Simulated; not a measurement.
System: a (001) slab cut from HfO2 (P2_1/c), of composition Hf8GeH4O16 (not the bulk's), ended by O planes, 29 atoms in the cell; a = 5.13 Å, b = 5.20 Å, c = 30.18 Å, α = 90.00°, β = 90.00°, γ = 90.00°.

Level of theory: DFT PBE+D3(BJ), scalar-relativistic, plane waves, PAW, no spin polarisation, 3×3×1 k mesh, 420 eV cutoff, Gaussian smearing of 0.05 eV.

What does the potential across the slab give for the work function?

The work function is 5.91 eV at the right face and 8.19 eV at the left. The vacuum level is 2.28 eV higher at the left than at the right, so the slab carries a dipole along its normal; the ramp in the vacuum, at or near the edge of the plot, is the dipole correction that keeps each side flat. The outermost atoms are 12.8 Å apart, which leaves 17.4 Å of vacuum in a cell 30.2 Å high.

The run may have settled in a state above the lowest, so this need not be the ground state. Spin-orbit coupling is left out, which matters for Hf.

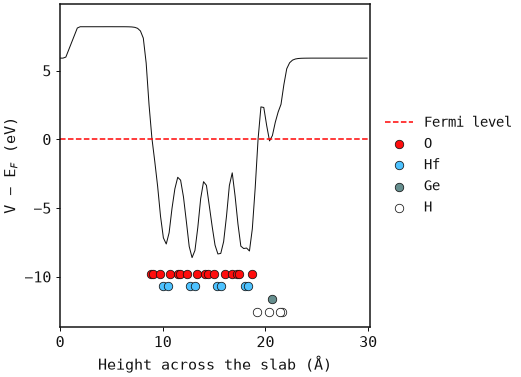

Plane-averaged electrostatic potential energy of an electron across the slab; circles at the bottom mark the heights of the atoms (positions after relaxation).

Run time: the PBE+D3(BJ) relaxation behind this (29 atoms in its input) took 20 min of wall time on 4 threads of Intel Xeon Platinum 8488C (Sapphire Rapids), with a peak memory of 3.2 GiB. The host was shared, so the time is rough. The program was a development build.
